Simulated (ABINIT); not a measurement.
Phonon calculation of AlPt (part 1 of 2)

System: AlPt (2 atoms in the cell).
Method: Kohn-Sham DFT of a periodic cell, PBE, JTH PAW PBE v2.0, no spin polarisation (ABINIT 10.8.3).

The structure derives from a Materials Project entry.

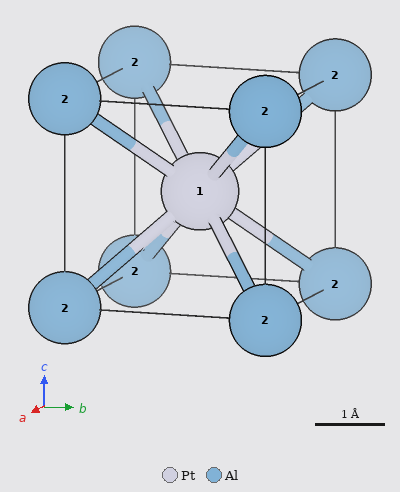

The input geometry (ball-and-stick view of the cell of the calculation, seen slightly off an axis; atoms are numbered from 1 in the order of the input). Near neighbours in the crystal (not all of them lie inside the picture): Pt has 8 Al at 2.68 Å; Al has 8 Pt at 2.68 Å.

Input
```
# Datasets
ndtset 2

# Pseudopotentials
pp_dirpath "./"
pseudos "Pt.GGA_PBE-JTH.xml, Al.GGA_PBE-JTH.xml"

# Structure
acell 5.8421752417 5.8421752417 5.8421752417
rprim
     1.0000000000     0.0000000000     0.0000000000
     0.0000000000     1.0000000000     0.0000000000
     0.0000000000     0.0000000000     1.0000000000
ntypat 2
znucl 78 13
natom 2
typat 1 2
xred
            1/2            1/2            1/2
            0.0            0.0            0.0

# Plane-wave basis
ecut 12.0
pawecutdg 24.0
pawxcdev 0

# k points
ngkpt 12 12 12
nshiftk 1
shiftk 0.0 0.0 0.0

# Exchange and correlation
ixc 11

# Bands and occupations
nband 15
occopt 7
tsmear 0.00367493

# SCF cycle
nstep 80

# Output
prteig 0
prtebands 0
prtwf 0
prtden 0
prtpot 0

# Dataset 1: ground state
kptopt1 1
tolvrs1 1.0e-11
prtwf1 1
tolwfr1 1.0e-14
nbdbuf1 4
nline1 6

# Dataset 2: response at q = 0 to atomic displacements
rfphon2 1
rfatpol2 1 2
rfdir2 1 1 1
getwfk2 1
kptopt2 2
nqpt2 1
qpt2 0.0 0.0 0.0
tolvrs2 1.0e-8
```

File mrgddb.in
```
merged_DDB
AlPt
2
runo_DS1_DDB
runo_DS2_DDB
```

File anaddb.abi
```
ddb_filepath "merged_DDB"
output_file "anaddb.abo"
outdata_prefix "ana"
asr 1
chneut 0
dipdip 0
dieflag 0
enunit 0
eivec 1
nph1l 1
qph1l 0.0 0.0 0.0 1.0
```

Run on 1 thread of AMD EPYC (Zen 5), 64 GiB of memory available, shared host.

Command:
```bash
abinit run.abi > log 2>&1
mrgddb < mrgddb.in > mrgddb.log 2>&1
anaddb anaddb.abi > anaddb.log 2>&1
```

What the program printed
```
.Version 10.8.3 of ABINIT
 DATASET    1 : space group Pm -3 m (#221); Bravais cP (primitive cubic)
================================================================================
 Values of the parameters that define the memory need for DATASET  1.
     intxc =       0    ionmov =       0      iscf =      17    lmnmax =      18
     lnmax =       6     mgfft =      20  mpssoang =       3    mqgrid =    3001
     natom =       2  nloc_mem =       2    nspden =       1   nspinor =       1
    nsppol =       1      nsym =      48    n1xccc =       1    ntypat =       2
    occopt =       7   xclevel =       2
       mpw =         413          nfft =        8000          nkpt =          84
 PAW method is used; the additional fine FFT grid is defined by:
   mgfftf=        27    nfftf =     19683
================================================================================
================================================================================

 DATASET    2 : space group Pm -3 m (#221); Bravais cP (primitive cubic)
================================================================================
 Values of the parameters that define the memory need for DATASET  2 (RF).
     intxc =       0      iscf =       7    lmnmax =      18     lnmax =       6
     mgfft =      20  mpssoang =       3    mqgrid =    3001     natom =       2
  nloc_mem =       2    nspden =       1   nspinor =       1    nsppol =       1
      nsym =      48    n1xccc =       1    ntypat =       2    occopt =       7
   xclevel =       2
      nfft =        8000          nkpt =         868
================================================================================
================================================================================

--------------------------------------------------------------------------------
------------- Echo of variables that govern the present computation ------------
--------------------------------------------------------------------------------
 -outvars: echo values of preprocessed input variables --------
            acell      5.8421752417E+00  5.8421752417E+00  5.8421752417E+00 Bohr
              amu      1.95080000E+02  2.69815390E+01
             ecut      1.20000000E+01 Hartree
           getwfk1          0
           getwfk2          1
             iscf1         17
             iscf2          7
                       outvar_i_n : Printing only first  50 k-points.
              ixc          11
           jdtset        1    2
                       outvar_i_n : Printing only first  50 k-points.
           kptopt1          1
           kptopt2          2
         kptrlatt       12    0    0      0   12    0      0    0   12
          kptrlen      7.01061029E+01
            natom           2
            nband1         15
            nband2         15
           nbdbuf1          4
           nbdbuf2          2
           ndtset           2
            ngfft          20      20      20
          ngfftdg          27      27      27
             nkpt1         84
             nkpt2        868
            nline1          6
            nline2          4
             nqpt1          0
             nqpt2          1
            nstep          80
             nsym          48
           ntypat           2
                       prtocc : prtvol=0, do not print more k-points.
                       prtocc : prtvol=0, do not print more k-points.
           occopt           7
        optdriver1          0
        optdriver2          1
        pawecutdg      2.40000000E+01 Hartree
         pawxcdev           0
           prtden           0
        prtebands           0
           prteig           0
            prtwf1          1
            prtwf2          0
           rfphon1          0
           rfphon2          1
          spgroup         221
           tolvrs1     1.00000000E-11
           tolvrs2     1.00000000E-08
           tolwfr1     1.00000000E-14
           tolwfr2     0.00000000E+00
           tsmear      3.67493000E-03 Hartree
            typat      1  2
           useylm           1
                       outvars : Printing only first  50 k-points.
           xangst      1.5457729990E+00  1.5457729990E+00  1.5457729990E+00
                       0.0000000000E+00  0.0000000000E+00  0.0000000000E+00
            xcart      2.9210876208E+00  2.9210876208E+00  2.9210876208E+00
                       0.0000000000E+00  0.0000000000E+00  0.0000000000E+00
             xred      5.0000000000E-01  5.0000000000E-01  5.0000000000E-01
                       0.0000000000E+00  0.0000000000E+00  0.0000000000E+00
            znucl       78.00000   13.00000

================================================================================

 chkinp: Checking input parameters for consistency, jdtset=   1.

 chkinp: Checking input parameters for consistency, jdtset=   2.

================================================================================
== DATASET  1 ==================================================================

--- !DatasetInfo
iteration_state: {dtset: 1, }
dimensions: {natom: 2, nkpt: 84, mband: 15, nsppol: 1, nspinor: 1, nspden: 1, mpw: 413, }
cutoff_energies: {ecut:  12.0, pawecutdg:  24.0, }
electrons: {nelect:   1.30000000E+01, charge:   0.00000000E+00, occopt:   7.00000000E+00, tsmear:   3.67493000E-03, }
meta: {optdriver: 0, ionmov: 0, optcell: 0, iscf: 17, paral_kgb: 0, }
...

 Exchange-correlation functional for the present dataset will be:
  GGA: Perdew-Burke-Ernzerhof functional - ixc=11
  J.P.Perdew, K.Burke, M.Ernzerhof, PRL 77, 3865 (1996)

 Real(R)+Recip(G) space primitive vectors, cartesian coordinates (Bohr,Bohr^-1):
 R(1)=  5.8421752  0.0000000  0.0000000  G(1)=  0.1711691  0.0000000  0.0000000
 R(2)=  0.0000000  5.8421752  0.0000000  G(2)=  0.0000000  0.1711691  0.0000000
 R(3)=  0.0000000  0.0000000  5.8421752  G(3)=  0.0000000  0.0000000  0.1711691
 Unit cell volume ucvol=  1.9939935E+02 bohr^3
 Angles (23,13,12)=  9.00000000E+01  9.00000000E+01  9.00000000E+01 degrees

 Coarse grid specifications (used for wave-functions):

 getcut: wavevector=  0.0000  0.0000  0.0000  ngfft=  20  20  20
         ecut(hartree)=     12.000   => boxcut(ratio)=   2.19533

 Fine grid specifications (used for densities):

 getcut: wavevector=  0.0000  0.0000  0.0000  ngfft=  27  27  27
         ecut(hartree)=     24.000   => boxcut(ratio)=   2.01803

--- Pseudopotential description ------------------------------------------------
- pspini: atom type   1  psp file is ./Pt.GGA_PBE-JTH.xml
 Pseudopotential format is: paw10
 basis_size (lnmax)=  6 (lmn_size= 18), orbitals=   0   0   1   1   2   2
 Spheres core radius: rc_sph= 2.51621648
 Shapefunction is SIN type: shapef(r)=[sin(pi*r/rshp)/(pi*r/rshp)]**2
 Radius for shape functions =  2.25451594
 Compensation charge density is not taken into account in XC energy/potential

- pspini: atom type   2  psp file is ./Al.GGA_PBE-JTH.xml
 Pseudopotential format is: paw10
 basis_size (lnmax)=  4 (lmn_size=  8), orbitals=   0   0   1   1
 Spheres core radius: rc_sph= 1.90363307
 Shapefunction is SIN type: shapef(r)=[sin(pi*r/rshp)/(pi*r/rshp)]**2
 Radius for shape functions =  1.60786206
 Compensation charge density is not taken into account in XC energy/potential

   3.67127309E+02                                ecore*ucvol(ha*bohr**3)
--------------------------------------------------------------------------------

================================================================================

--- !BeginCycle
iteration_state: {dtset: 1, }
solver: {iscf: 17, nstep: 80, nline: 6, wfoptalg: 10, }
tolerances: {tolwfr: 1.00E-14, tolvrs: 1.00E-11, }
...

     iter   Etot(hartree)      deltaE(h)  residm     nres2
 ETOT  1  -29.063546560968    -2.906E+01 4.584E-01 5.504E+00
 ETOT  2  -29.271906255324    -2.084E-01 5.650E-04 5.833E+00
 ETOT  3  -29.188919658627     8.299E-02 4.369E-03 3.131E-01
 ETOT  4  -29.193073950732    -4.154E-03 7.693E-05 8.158E-03
 ETOT  5  -29.193525108446    -4.512E-04 5.726E-06 1.615E-02
 ETOT  6  -29.193464337780     6.077E-05 5.294E-06 3.287E-03
 ETOT  7  -29.193443770774     2.057E-05 4.613E-07 1.646E-04
 ETOT  8  -29.193447071759    -3.301E-06 2.598E-08 6.836E-06
 ETOT  9  -29.193447192851    -1.211E-07 2.933E-09 1.960E-06
 ETOT 10  -29.193447226621    -3.377E-08 5.285E-09 3.082E-06
 ETOT 11  -29.193447220360     6.261E-09 1.234E-09 4.429E-08
 ETOT 12  -29.193447222412    -2.052E-09 2.509E-11 3.693E-09
 ETOT 13  -29.193447222437    -2.456E-11 7.605E-13 1.865E-10
 ETOT 14  -29.193447222439    -2.476E-12 2.502E-14 9.315E-12
 ETOT 15  -29.193447222440    -3.482E-13 9.990E-15 2.377E-13

 At SCF step   15  max residual=  9.99E-15 < tolwfr=  1.00E-14 AND nres2   =  2.38E-13 < tolvrs=  1.00E-11 =>converged.

 Cartesian components of stress tensor (hartree/bohr^3)
  sigma(1 1)=  6.27534119E-05  sigma(3 2)=  0.00000000E+00
  sigma(2 2)=  6.27534119E-05  sigma(3 1)=  0.00000000E+00
  sigma(3 3)=  6.27534119E-05  sigma(2 1)=  0.00000000E+00

--- !ResultsGS
iteration_state: {dtset: 1, }
comment   : Summary of ground state results
lattice_vectors:
- [  5.8421752,   0.0000000,   0.0000000, ]
- [  0.0000000,   5.8421752,   0.0000000, ]
- [  0.0000000,   0.0000000,   5.8421752, ]
lattice_lengths: [   5.84218,    5.84218,    5.84218, ]
lattice_angles: [ 90.000,  90.000,  90.000, ] # degrees, (23, 13, 12)
lattice_volume:   1.9939935E+02
convergence: {deltae: -3.482E-13, res2:  2.377E-13, residm:  9.990E-15, diffor: null, }
etotal    :  -2.91934472E+01
entropy   :   0.00000000E+00
fermie    :   3.75878997E-01
cartesian_stress_tensor: # hartree/bohr^3
- [  6.27534119E-05,   0.00000000E+00,   0.00000000E+00, ]
- [  0.00000000E+00,   6.27534119E-05,   0.00000000E+00, ]
- [  0.00000000E+00,   0.00000000E+00,   6.27534119E-05, ]
pressure_GPa:  -1.8463E+00
xred      :
- [  5.0000E-01,   5.0000E-01,   5.0000E-01, Pt]
- [  0.0000E+00,   0.0000E+00,   0.0000E+00, Al]
cartesian_forces: # hartree/bohr
- [ -0.00000000E+00,  -0.00000000E+00,  -0.00000000E+00, ]
- [ -0.00000000E+00,  -0.00000000E+00,  -0.00000000E+00, ]
force_length_stats: {min:   0.00000000E+00, max:   0.00000000E+00, mean:   0.00000000E+00, }
...

 Integrated electronic density in atomic spheres:
 ------------------------------------------------
 Atom  Sphere_radius  Integrated_density
    1        2.51622          8.77407184
    2        1.90363          0.73681466

================================================================================

 ----iterations are completed or convergence reached----

 Mean square residual over all n,k,spin=   51.698E-16; max=  99.902E-16
 reduced coordinates (array xred) for    2 atoms
       0.500000000000      0.500000000000      0.500000000000
       0.000000000000      0.000000000000      0.000000000000
 rms dE/dt=  0.0000E+00; max dE/dt=  0.0000E+00; dE/dt below (all hartree)
    1       0.000000000000      0.000000000000      0.000000000000
    2       0.000000000000      0.000000000000      0.000000000000

 cartesian coordinates (angstrom) at end:
    1      1.54577299895601     1.54577299895601     1.54577299895601
    2      0.00000000000000     0.00000000000000     0.00000000000000

 cartesian forces (hartree/bohr) at end:
    1     -0.00000000000000    -0.00000000000000    -0.00000000000000
    2     -0.00000000000000    -0.00000000000000    -0.00000000000000
 frms,max,avg= 0.0000000E+00 0.0000000E+00   0.000E+00  0.000E+00  0.000E+00 h/b

 cartesian forces (eV/Angstrom) at end:
    1     -0.00000000000000    -0.00000000000000    -0.00000000000000
    2     -0.00000000000000    -0.00000000000000    -0.00000000000000
 frms,max,avg= 0.0000000E+00 0.0000000E+00   0.000E+00  0.000E+00  0.000E+00 e/A
 length scales=  5.842175241700  5.842175241700  5.842175241700 bohr
              =  3.091545997912  3.091545997912  3.091545997912 angstroms
 Fermi (or HOMO) energy (hartree) =   0.37588   Average Vxc (hartree)=  -0.41778
 Eigenvalues (hartree) for nkpt=  84  k points:
 kpt#   1, nband= 15, wtk=  0.00058, kpt=  0.0000  0.0000  0.0000 (reduced coord)
  -0.04890    0.17153    0.17153    0.27975    0.27975    0.27975    0.51889    0.51889
   0.51889    0.70931    0.70931    0.72692    1.04590    1.04590    1.04590
      occupation numbers for kpt#   1
   2.00000    2.00000    2.00000    2.00000    2.00000    2.00000    0.00000    0.00000
   0.00000    0.00000    0.00000    0.00000    0.00000    0.00000    0.00000
 prteigrs : prtvol=0 or 1, do not print more k-points.
```
